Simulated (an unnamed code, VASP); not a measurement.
# Cross-check of SiC (Moissanite 3C) between VASP and the unnamed code

Aim: how closely do two programs agree when they are given the same cell, functional and k mesh?

Method: plane waves, with VASP 6.6.1 beside it; zone-centre phonons at PBE and relaxation of cell and atoms at PBEsol with D3(BJ), in the unnamed code.

### 1. Set-up

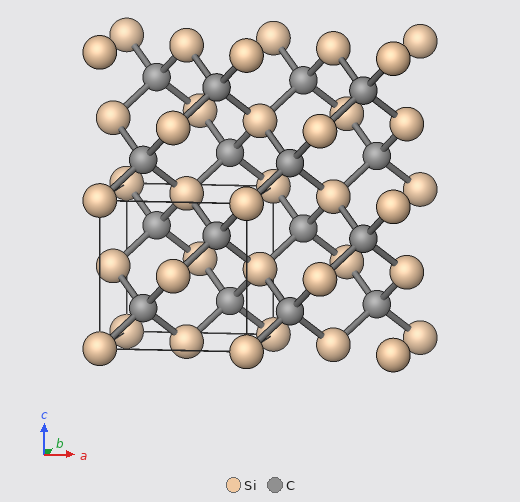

Start, viewed slightly off an axis; silicon light orange, carbon grey. 2×1×2 cells are drawn. This picture shows the conventional cell, with its axes. Bonds to atoms that aren't drawn are left out. Some periodic images of atoms are drawn too.

As a file:

```xyz
2
Lattice="0.0000 2.1897 2.1897 2.1897 0.0000 2.1897 2.1897 2.1897 0.0000" Properties=species:S:1:pos:R:3 pbc="T T T"
Si    0.0000    0.0000    0.0000
C     3.2846    3.2846    3.2846
```

### 2. VASP: zone-centre phonons, PBE

Second derivatives magnify differences that forces hide, and they need a tight electronic threshold.

Lines of VASP's logs that name or quote its potential files are left out.

The input, INCAR:

```
SYSTEM = SiC
PREC = Accurate
ENCUT = 520
EDIFF = 1E-08
NELM = 100
ISMEAR = 0
SIGMA = 0.03
LREAL = .FALSE.
ALGO = Normal
GGA = PE
NBANDS = 10
LORBIT = 11
LWAVE = .FALSE.
LCHARG = .FALSE.
KPAR = 8
IBRION = 8
LEPSILON = .TRUE.
LPEAD = .TRUE.
ISIF = 2
```

The input, POSCAR:

```
SiC
1.0
    0.0000000000      2.1897016012      2.1897016012
    2.1897016012      0.0000000000      2.1897016012
    2.1897016012      2.1897016012      0.0000000000
Si C
1 1
Direct
    0.0000000000      0.0000000000      0.0000000000
    0.7500000000      0.7500000000      0.7500000000
```

The input, KPOINTS:

```
Automatic mesh
0
Gamma
12 12 12
0 0 0
```

Potentials, in the order of the species: Si and C (PBE family, release 64).

Launch:

```sh
> mpirun -np 8 vasp_std
```

Numbers of over 12 decimals in the logs are rounded to 6 here.

The program printed:

```text
[banner, memory and clock lines left out]
running    8 mpi-ranks, on    1 nodes
 distrk:  each k-point on    1 cores,    8 groups
 distr:  one band on    1 cores,    1 groups

 POSCAR found type information on POSCAR SiC
 POSCAR found :  2 types and       2 ions
|                                                                             |
|           W    W    AA    RRRRR   N    N  II  N    N   GGGG   !!!           |
|           W    W   A  A   R    R  NN   N  II  NN   N  G    G  !!!           |
|           W    W  A    A  R    R  N N  N  II  N N  N  G       !!!           |
|           W WW W  AAAAAA  RRRRR   N  N N  II  N  N N  G  GGG   !            |
|           WW  WW  A    A  R   R   N   NN  II  N   NN  G    G                |
|           W    W  A    A  R    R  N    N  II  N    N   GGGG   !!!           |
|                                                                             |
|     For optimal performance we recommend to set                             |
|       NCORE = 2 up to number-of-cores-per-socket                            |
|     NCORE specifies how many cores store one orbital (NPAR=cpu/NCORE).      |
|     This setting can greatly improve the performance of VASP for DFT.       |
|     The default, NCORE=1 might be grossly inefficient on modern             |
|     multi-core architectures or massively parallel machines. Do your        |
|     Unfortunately you need to use the default for GW and RPA                |
|     calculations (for HF NCORE is supported but not extensively tested      |
|     yet).                                                                   |
|                                                                             |

 LDA part: xc-table for (Slater+PW92), standard interpolation
 POSCAR, INCAR and KPOINTS ok, starting setup
 FFT: planning ... GRIDC
 FFT: planning ... GRID_SOFT
 FFT: planning ... GRID
 WAVECAR not read
 entering main loop
       N       E                     dE             d eps       ncg     rms          rms(c)
DAV:   1     0.383758055460E+01    0.38376E+01   -0.39757E+03  1488   0.675E+02
DAV:   2    -0.162245173245E+02   -0.20062E+02   -0.19160E+02  1856   0.109E+02
DAV:   3    -0.168725465509E+02   -0.64803E+00   -0.64684E+00  1706   0.178E+01
DAV:   4    -0.168752405432E+02   -0.26940E-02   -0.26938E-02  1662   0.144E+00
DAV:   5    -0.168752538698E+02   -0.13327E-04   -0.13326E-04  1692   0.933E-02    0.866E+00
DAV:   6    -0.151142485858E+02    0.17610E+01   -0.67315E+00  1500   0.124E+01    0.381E+00
DAV:   7    -0.150682481597E+02    0.46000E-01   -0.35528E-01  1702   0.370E+00    0.176E+00
DAV:   8    -0.150607105748E+02    0.75376E-02   -0.20281E-02  1492   0.102E+00    0.163E-01
DAV:   9    -0.150608492836E+02   -0.13871E-03   -0.14840E-03  1882   0.234E-01    0.112E-01
DAV:  10    -0.150609589144E+02   -0.10963E-03   -0.21630E-04  1600   0.977E-02    0.244E-02
DAV:  11    -0.150609610783E+02   -0.21639E-05   -0.39707E-05  1636   0.349E-02    0.592E-03
DAV:  12    -0.150609614853E+02   -0.40698E-06   -0.16009E-06  1550   0.850E-03    0.994E-04
DAV:  13    -0.150609615270E+02   -0.41653E-07   -0.79517E-08  1600   0.216E-03    0.107E-03
DAV:  14    -0.150609615111E+02    0.15899E-07   -0.60558E-09  1032   0.562E-04    0.347E-04
DAV:  15    -0.150609615125E+02   -0.14915E-08   -0.71505E-10   744   0.203E-04
   1 F= -.15060962E+02 E0= -.15060962E+02  d E =-.410370E-16
 Linear response reoptimize wavefunctions to high precision
DAV:   1    -0.150609615132E+02   -0.63744E-09   -0.48106E-11   828   0.574E-05
DAV:   2    -0.150609615132E+02    0.46612E-11   -0.34702E-12   740   0.168E-05
 Linear response to external field (no local field effect), progress :
  Direction:   1
       N       E                     dE             d eps       ncg     rms          rms(c)
RMM:   1    -0.439610391975E+00   -0.43961E+00   -0.18138E+00   864   0.280E+00
RMM:   2    -0.450671807727E+00   -0.11061E-01   -0.32058E-03   864   0.404E-01
RMM:   3    -0.450692386681E+00   -0.20579E-04   -0.18866E-05   864   0.276E-02
RMM:   4    -0.450692511900E+00   -0.12522E-06   -0.18730E-07   864   0.280E-03
RMM:   5    -0.450692511976E+00   -0.75884E-10   -0.40413E-09   756   0.293E-04
 change of polarisation eV/A/(eV/A) component  1 :     0.901     0.467     0.083
 dielectric tensor                  component  1 :     8.768     4.023     0.712
 Linear response to external field (no local field effect), progress :
  Direction:   2
       N       E                     dE             d eps       ncg     rms          rms(c)
RMM:   1    -0.428613630525E+00   -0.42861E+00   -0.17504E+00   864   0.271E+00
RMM:   2    -0.439067098147E+00   -0.10453E-01   -0.31875E-03   864   0.392E-01
RMM:   3    -0.439087948077E+00   -0.20850E-04   -0.18058E-05   864   0.271E-02
RMM:   4    -0.439088072524E+00   -0.12445E-06   -0.16253E-07   864   0.266E-03
RMM:   5    -0.439088073504E+00   -0.98090E-09   -0.21930E-09   741   0.275E-04
 change of polarisation eV/A/(eV/A) component  2 :     0.467     0.878    -0.075
 dielectric tensor                  component  2 :     4.023     8.568    -0.643
 Linear response to external field (no local field effect), progress :
  Direction:   3
       N       E                     dE             d eps       ncg     rms          rms(c)
RMM:   1    -0.191514009386E+00   -0.19151E+00   -0.65724E-01   859   0.213E+00
[...]
RMM:   2    -0.361784230792E+00   -0.85347E-02   -0.25940E-03  3360   0.362E-01    0.877E-01
RMM:   3    -0.355697165791E+00    0.60871E-02   -0.46979E-03  8392   0.424E-01    0.519E-01
RMM:   4    -0.371537654915E+00   -0.15840E-01   -0.60295E-03 10531   0.494E-01    0.854E-02
RMM:   5    -0.375285676869E+00   -0.37480E-02   -0.15869E-04  8639   0.934E-02    0.133E-02
RMM:   6    -0.375485349929E+00   -0.19967E-03   -0.22547E-06  9897   0.117E-02    0.608E-03
RMM:   7    -0.375619167297E+00   -0.13382E-03   -0.70510E-07  9128   0.686E-03    0.495E-04
RMM:   8    -0.375624146204E+00   -0.49789E-05   -0.63005E-09 10503   0.620E-04    0.192E-04
RMM:   9    -0.375623546900E+00    0.59930E-06   -0.15557E-09  9734   0.334E-04    0.350E-05
RMM:  10    -0.375623851867E+00   -0.30497E-06   -0.21129E-11  7223   0.324E-05    0.764E-06
 change of polarisation eV/A/(eV/A) component  1 :     0.696     0.174     0.102
 dielectric tensor                  component  1 :     6.994     1.503     0.883
 Linear response to external field, progress :
  Direction:   2
       N       E                     dE             d eps       ncg     rms          rms(c)
RMM:   1    -0.353249463529E+00   -0.35325E+00   -0.14072E+00  3353   0.255E+00
RMM:   2    -0.361784224039E+00   -0.85348E-02   -0.25943E-03  3360   0.362E-01    0.877E-01
RMM:   3    -0.355697306785E+00    0.60869E-02   -0.46978E-03  8392   0.424E-01    0.519E-01
RMM:   4    -0.371537923413E+00   -0.15841E-01   -0.60300E-03 10535   0.493E-01    0.854E-02
RMM:   5    -0.375285667685E+00   -0.37477E-02   -0.15868E-04  8641   0.934E-02    0.133E-02
RMM:   6    -0.375485415170E+00   -0.19975E-03   -0.22635E-06  9906   0.117E-02    0.608E-03
RMM:   7    -0.375619198546E+00   -0.13378E-03   -0.70455E-07  9125   0.686E-03    0.493E-04
RMM:   8    -0.375624212266E+00   -0.50137E-05   -0.58405E-09 10495   0.618E-04    0.194E-04
RMM:   9    -0.375623619266E+00    0.59300E-06   -0.13804E-09  9738   0.336E-04    0.380E-05
RMM:  10    -0.375623906764E+00   -0.28750E-06    0.29003E-12  7244   0.316E-05    0.103E-05
RMM:  11    -0.375623986096E+00   -0.79332E-07    0.19674E-10  6944   0.417E-05    0.147E-06
 change of polarisation eV/A/(eV/A) component  2 :     0.125     0.696     0.131
 dielectric tensor                  component  2 :     1.073     6.994     1.126
 Linear response to external field, progress :
  Direction:   3
       N       E                     dE             d eps       ncg     rms          rms(c)
RMM:   1    -0.353249478557E+00   -0.35325E+00   -0.14072E+00  3353   0.255E+00
RMM:   2    -0.361784228217E+00   -0.85347E-02   -0.25941E-03  3360   0.362E-01    0.877E-01
RMM:   3    -0.355697376061E+00    0.60869E-02   -0.46975E-03  8392   0.424E-01    0.519E-01
RMM:   4    -0.371537875742E+00   -0.15840E-01   -0.60294E-03 10531   0.493E-01    0.854E-02
RMM:   5    -0.375285665623E+00   -0.37478E-02   -0.15865E-04  8640   0.934E-02    0.133E-02
RMM:   6    -0.375485413114E+00   -0.19975E-03   -0.22546E-06  9903   0.117E-02    0.608E-03
RMM:   7    -0.375619200574E+00   -0.13379E-03   -0.70262E-07  9128   0.686E-03    0.493E-04
RMM:   8    -0.375624212380E+00   -0.50118E-05   -0.52763E-09 10493   0.618E-04    0.194E-04
RMM:   9    -0.375623619687E+00    0.59269E-06   -0.13282E-09  9742   0.336E-04    0.380E-05
RMM:  10    -0.375623907363E+00   -0.28768E-06   -0.20087E-11  7234   0.316E-05    0.103E-05
RMM:  11    -0.375623986381E+00   -0.79018E-07    0.13765E-10  6943   0.417E-05    0.147E-06
 change of polarisation eV/A/(eV/A) component  3 :     0.105     0.172     0.696
 dielectric tensor                  component  3 :     0.904     1.482     6.994
 Linear response DOF=           2
 Linear response progress:
  Degree of freedom:   1/  2
       N       E                     dE             d eps       ncg     rms          rms(c)
RMM:   1    -0.159045792308E-01   -0.15905E-01   -0.53373E-03 13352   0.858E-01
RMM:   2    -0.139258044492E-01    0.19788E-02   -0.50006E-04  8618   0.192E-01    0.123E-01
RMM:   3    -0.138488916027E-01    0.76913E-04   -0.15147E-04  8777   0.475E-02    0.712E-02
RMM:   4    -0.138943154602E-01   -0.45424E-04   -0.18090E-04  8761   0.524E-02    0.879E-03
RMM:   5    -0.138626109159E-01    0.31705E-04   -0.19239E-05  8978   0.111E-02    0.173E-03
RMM:   6    -0.138566526470E-01    0.59583E-05   -0.29870E-06  9106   0.146E-03    0.706E-04
RMM:   7    -0.138546705777E-01    0.19821E-05   -0.75501E-07  9152   0.413E-04    0.104E-04
RMM:   8    -0.138546497943E-01    0.20783E-07   -0.82093E-09  9296   0.961E-05    0.159E-05
RMM:   9    -0.138546690978E-01   -0.19304E-07    0.15308E-08  9554   0.279E-05    0.927E-06
RMM:  10    -0.138546451821E-01    0.23916E-07    0.12588E-09  9384   0.677E-06    0.610E-07
RMM:  11    -0.138546452126E-01   -0.30577E-10    0.40501E-09  6979   0.123E-06    0.200E-07
 first order change of Fermi-energy   0.35294E-04
 force on displaced ion       1 direction 1 : -18.576   0.000   0.000
 Born effective charge ion    1 direction 1 :   2.689   0.000   0.000
 Linear response progress:
  Degree of freedom:   2/  2
       N       E                     dE             d eps       ncg     rms          rms(c)
RMM:   1    -0.125651061112E+00   -0.12565E+00    0.68142E-02 12331   0.206E+00
RMM:   2    -0.123326872790E+00    0.23242E-02   -0.24267E-03  8570   0.392E-01    0.194E-01
RMM:   3    -0.123529449645E+00   -0.20258E-03   -0.67671E-04  8350   0.163E-01    0.970E-02
RMM:   4    -0.124641160430E+00   -0.11117E-02   -0.53223E-04  8331   0.139E-01    0.198E-02
RMM:   5    -0.124631372370E+00    0.97881E-05   -0.10520E-05  8984   0.237E-02    0.191E-03
RMM:   6    -0.124638400840E+00   -0.70285E-05   -0.21868E-07  9284   0.241E-03    0.103E-03
RMM:   7    -0.124633528386E+00    0.48725E-05   -0.16345E-07  9149   0.892E-04    0.739E-05
RMM:   8    -0.124634394827E+00   -0.86644E-06    0.33720E-10  9541   0.120E-04    0.349E-05
RMM:   9    -0.124634360849E+00    0.33978E-07    0.88397E-09  9480   0.580E-05    0.478E-06
RMM:  10    -0.124634340496E+00    0.20353E-07   -0.32776E-09  9850   0.718E-06    0.327E-06
RMM:  11    -0.124634352236E+00   -0.11740E-07   -0.29669E-09  8329   0.602E-06    0.261E-07
RMM:  12    -0.124634350922E+00    0.13142E-08    0.18535E-10  5979   0.156E-06    0.970E-08
 first order change of Fermi-energy   0.11661E-03
 force on displaced ion       2 direction 1 : -18.579   0.000   0.000
 Born effective charge ion    2 direction 1 :  -2.690   0.000   0.000
 Born effective charges drift removed
 Linear response finished
```

OUTCAR, selected parts (step 2):

```text
ion  position               nearest neighbor table
   1  0.000  0.000  0.000-   2 1.90   2 1.90   2 1.90   2 1.90
   2  0.750  0.750  0.750-   1 1.90   1 1.90   1 1.90   1 1.90

  LATTYP: Found a face centered cubic cell.
 ALAT       =     4.3794032024

 Subroutine GETGRP returns: Found 24 space group operations
 (whereof 24 operations were pure point group operations)

The static configuration has the point symmetry T_d .

 Found     72 irreducible k-points:

   k-points           NKPTS =     72   k-points in BZ     NKDIM =     72   number of bands    NBANDS=     10

   dimension x,y,z NGX =    24 NGY =   24 NGZ =   24
   dimension x,y,z NGXF=    48 NGYF=   48 NGZF=   48

   ENCUT  =  520.0 eV  38.22 Ry    6.18 a.u.   5.76  5.76  5.76*2*pi/ulx,y,z

   NELECT =       8.0000    total number of electrons

 k-points in reciprocal lattice and weights: Automatic mesh
   0.00000000  0.00000000  0.00000000       0.001
   0.08333333  0.00000000  0.00000000       0.005
   0.16666667  0.00000000  0.00000000       0.005
   0.25000000  0.00000000  0.00000000       0.005
   0.33333333  0.00000000  0.00000000       0.005
   0.41666667  0.00000000  0.00000000       0.005
   0.50000000  0.00000000  0.00000000       0.002
   0.08333333  0.08333333  0.00000000       0.003
   0.16666667  0.08333333  0.00000000       0.014
[...]
-0.33333333  0.50000000  0.16666667       0.007
  -0.25000000  0.50000000  0.25000000       0.003

 average (electrostatic) potential at core
       1 -80.5754       2 -44.9913

  Total       -0.0003802     -0.0003802     -0.0003802     -0.0000000     -0.0000000     -0.0000000
  in kB       -0.0290120     -0.0290120     -0.0290120     -0.0000000     -0.0000000     -0.0000000
  external PRESSURE =      -0.0290120 kB  Pullay stress =       0.0000000 kB

  energy-cutoff  :      520.00
  volume of cell :       21.00
      direct lattice vectors                 reciprocal lattice vectors
     0.000000000  2.189701601  2.189701601    -0.228341615  0.228341615  0.228341615
     2.189701601  0.000000000  2.189701601     0.228341615 -0.228341615  0.228341615
     2.189701601  2.189701601  0.000000000     0.228341615  0.228341615 -0.228341615

 POSITION                                       TOTAL-FORCE (eV/Angst)
 -----------------------------------------------------------------------------------
      0.00000      0.00000      0.00000        -0.000000     -0.000000     -0.000000
      3.28455      3.28455      3.28455         0.000000      0.000000      0.000000
 -----------------------------------------------------------------------------------
    total drift:                               -0.000000     -0.000000     -0.000000

 MACROSCOPIC STATIC DIELECTRIC TENSOR (including local field effects in DFT)
 ------------------------------------------------------
           6.994414     0.000000     0.000000
          -0.000000     6.994414     0.000000
          -0.000000    -0.000000     6.994414
 ------------------------------------------------------

 PIEZOELECTRIC TENSOR (including local field effects)  for field in x, y, z        (C/m^2)
          XX          YY          ZZ          XY          YZ          ZX
  --------------------------------------------------------------------------------
  x     0.00000     0.00000     0.00000     0.00000     0.98997     0.00000
  y     0.00000     0.00000    -0.00000     0.00000     0.00000     0.98997
  z     0.00000    -0.00000     0.00000     0.98997     0.00000     0.00000

 BORN EFFECTIVE CHARGES (including local field effects) (in |e|, cummulative output)
 ---------------------------------------------------------------------------------
 ion    1
    1     2.69010     0.00000     0.00000
    2     0.00000     2.69010     0.00000
    3    -0.00000     0.00000     2.69010
 ion    2
    1    -2.69010     0.00000     0.00000
    2     0.00000    -2.69010     0.00000
    3     0.00000     0.00000    -2.69010

 Eigenvectors and eigenvalues of the dynamical matrix
 ----------------------------------------------------

   1 f  =   23.231520 THz   145.967942 2PiTHz  774.920080 cm-1    96.077802 meV
             X         Y         Z           dx          dy          dz
      0.000000  0.000000  0.000000     0.000000    0.547290    0.000000
      3.284552  3.284552  3.284552     0.000000   -0.836943    0.000000

   2 f  =   23.231520 THz   145.967942 2PiTHz  774.920080 cm-1    96.077802 meV
             X         Y         Z           dx          dy          dz
      0.000000  0.000000  0.000000    -0.547290    0.000000    0.000000
      3.284552  3.284552  3.284552     0.836943    0.000000    0.000000

   3 f  =   23.231520 THz   145.967942 2PiTHz  774.920080 cm-1    96.077802 meV
             X         Y         Z           dx          dy          dz
      0.000000  0.000000  0.000000     0.000000    0.000000   -0.547290
      3.284552  3.284552  3.284552     0.000000    0.000000    0.836943

   4 f/i=    0.000757 THz     0.004754 2PiTHz    0.025241 cm-1     0.003129 meV
             X         Y         Z           dx          dy          dz
      0.000000  0.000000  0.000000     0.836943    0.000000    0.000000
      3.284552  3.284552  3.284552     0.547290    0.000000    0.000000

   5 f/i=    0.000757 THz     0.004754 2PiTHz    0.025241 cm-1     0.003129 meV
             X         Y         Z           dx          dy          dz
      0.000000  0.000000  0.000000     0.000000   -0.836943    0.000000
      3.284552  3.284552  3.284552     0.000000   -0.547290    0.000000

   6 f/i=    0.000757 THz     0.004754 2PiTHz    0.025241 cm-1     0.003129 meV
             X         Y         Z           dx          dy          dz
      0.000000  0.000000  0.000000     0.000000    0.000000    0.836943
      3.284552  3.284552  3.284552     0.000000    0.000000    0.547290

 MACROSCOPIC STATIC DIELECTRIC TENSOR IONIC CONTRIBUTION
 ------------------------------------------------------
           3.356796     0.000000    -0.000000
           0.000000     3.356796    -0.000000
          -0.000000    -0.000000     3.356796
 ------------------------------------------------------

 ELASTIC MODULI CONTR FROM IONIC RELAXATION (kBar)
 Direction    XX          YY          ZZ          XY          YZ          ZX
 --------------------------------------------------------------------------------
 XX          -0.0000      0.0000      0.0000     -0.0000      0.0000      0.0000
 YY          -0.0000     -0.0000      0.0000      0.0000      0.0000     -0.0000
 ZZ           0.0000      0.0000     -0.0000      0.0000      0.0000      0.0000
 XY          -0.0000      0.0000      0.0000   -211.5114      0.0000      0.0000
 YZ           0.0000     -0.0000      0.0000      0.0000   -211.5114     -0.0000
 ZX           0.0000     -0.0000      0.0000      0.0000     -0.0000   -211.5114
 --------------------------------------------------------------------------------

 PIEZOELECTRIC TENSOR IONIC CONTR  for field in x, y, z        (C/m^2)
          XX          YY          ZZ          XY          YZ          ZX
  --------------------------------------------------------------------------------
  x     0.00000    -0.00000     0.00000     0.00000    -0.79287    -0.00000
  y     0.00000    -0.00000     0.00000     0.00000    -0.00000    -0.79287
  z    -0.00000     0.00000     0.00000    -0.79287     0.00000     0.00000
```

(Part 1 of 2 ends here.)

[Lines on the potential files, build, host, timing and source positions are cut from VASP's logs without a mark.]

[Logs are printed without paths, hosts, clocks, repeated set-up lines and the standing remarks that a program may print on its own settings, such as how far it seeks lower states.]

[Hosts, paths, dates, database ids (printed as entryN), source tags and the programs' standing remarks are cut or masked in the printed files.]
